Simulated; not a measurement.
# V_Br(2) in SrBr₂: formation energy and charge states

A Br vacancy (V_Br(2)) in SrBr₂ (Pnma), in a supercell of 72 atoms, by PBEsol. The number in brackets tells inequivalent sites apart, in the order of the run's input. Formation energies are given under Br-rich conditions. The solid line is the lowest formation energy, dotted lines continue each charge state, and the slope is the charge.

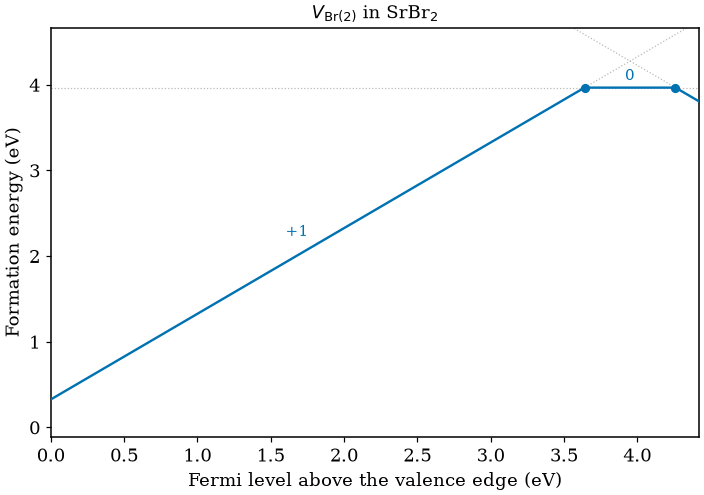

**Which charge state is the lowest with the Fermi level 2.7 eV above the valence edge, and what does the defect cost there?** +1, at 3.02 eV.

**Where is the level ε(0/−1)?** 4.26 eV above the valence edge, which is 0.16 eV below the conduction edge.

**Does it act as a donor or an acceptor when the Fermi level is in the middle of the gap?** As a donor: it is positively charged.

Levels within about 0.2 eV of a band edge can't be told from shallow ones in a cell of 72 atoms. Charge states from +1 to −1 were run. Charged states carry corrections for the periodic images and the potential's zero, of up to 0.31 eV. The gap of 4.42 eV is that of PBEsol, which is as a rule too small; with a hybrid functional levels can move by an eV or more too. The host's structure is taken as given; whether SrBr₂ has it at room conditions isn't tested. Each limit is set by that element alone; where another compound of these elements is stable, the true range is narrower.

Unless a measurement is named, the values are calculated.

Wall times in the study that this comes from, which may hold more runs than are used here, all on 4 threads of Arm Neoverse V2, shared host:

| run | level | formula | atoms | charge | k-mesh | cutoff | runs | wall time |
| --- | --- | --- | --- | --- | --- | --- | --- | --- |
| relaxation of atoms | PBEsol | Sr24Br47 | 71 | -1 | 1×1×1 | 420 eV | 1 | 3.6 min |
| relaxation of atoms | PBEsol, spin-polarised | Sr24Br47 | 71 | 0 | 1×1×1 | 420 eV | 1 | 5.2 min |
| relaxation of atoms | PBEsol | Sr24Br47 | 71 | +1 | 1×1×1 | 420 eV | 1 | 3.7 min |
| relaxation of atoms and bands | PBEsol | SrBr2 | 12 | 0 | 1×3×2 | 420 eV | 1 | 85 s |
| SCF, from a saved state | PBEsol | Sr24Br47 | 71 | -1 | 2×2×2 | 420 eV | 1 | 4.2 min |
| SCF, from a saved state | PBEsol, spin-polarised | Sr24Br47 | 71 | 0 | 2×2×2 | 420 eV | 2 | 15 to 16 min each |
| SCF and fields at the nuclei, from a saved state | PBEsol, spin-polarised | Sr24Br47 | 71 | 0 | 2×2×2 | 420 eV | 1 | 12 min |
| SCF, from a saved state | PBEsol | Sr24Br47 | 71 | +1 | 2×2×2 | 420 eV | 1 | 4.3 min |
| SCF and bands | PBEsol | SrBr2 | 12 | 0 | 2×6×4 | 420 eV | 1 | 40 s |
| place-levels (post-processing) | PBEsol | Sr24Br47 | 71 | 0 | – | – | 1 | 0.3 s |

Each time is that of one step. Some steps read the files of earlier runs, which need not all be listed here.
